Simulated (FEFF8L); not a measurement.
# EXAFS of TlBiSe₂ at the Se K edge

TlBiSe₂ in the trigonal space group R3̄m; a = 4.282 Å and c = 22.755 Å. The EXAFS of the Se atoms was computed with FEFF from the structure: scattering paths within 6.1 Å, amplitude factor 0.9. Left: the oscillations, weighted by k². Right: the size of their Fourier transform over k from 3 to 12.5 1/Å. Ticks at the foot mark the neighbours' distances.

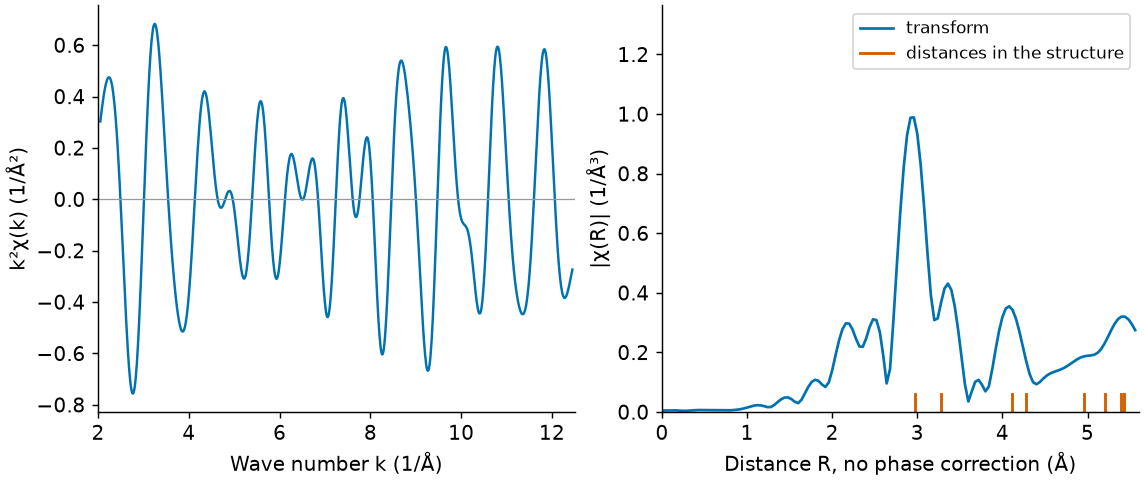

The nearest neighbours are three Bi at 2.97 Å, three Tl at 3.28 Å, three Se at 4.11 Å and six Se at 4.28 Å. The transform's peaks needn't stand at these distances: no phase correction is made, shells interfere, scattering over several neighbours adds peaks of its own, and a heavy neighbour alone can give two peaks. The highest peak lies at 2.94 Å. Thermal motion is put in for 77 K by a Debye model, whose Debye temperature of 170 K is assumed. As all pairs share one Debye temperature, stiff bonds come out too soft and soft ones too stiff. The cell is a computed one, so distances may differ a little from measured ones.

Measured cost: 7.3 s on 1 thread of Arm Neoverse V2, shared host (FEFF8L, EXAFS paths, TlBiSe2, core hole full).
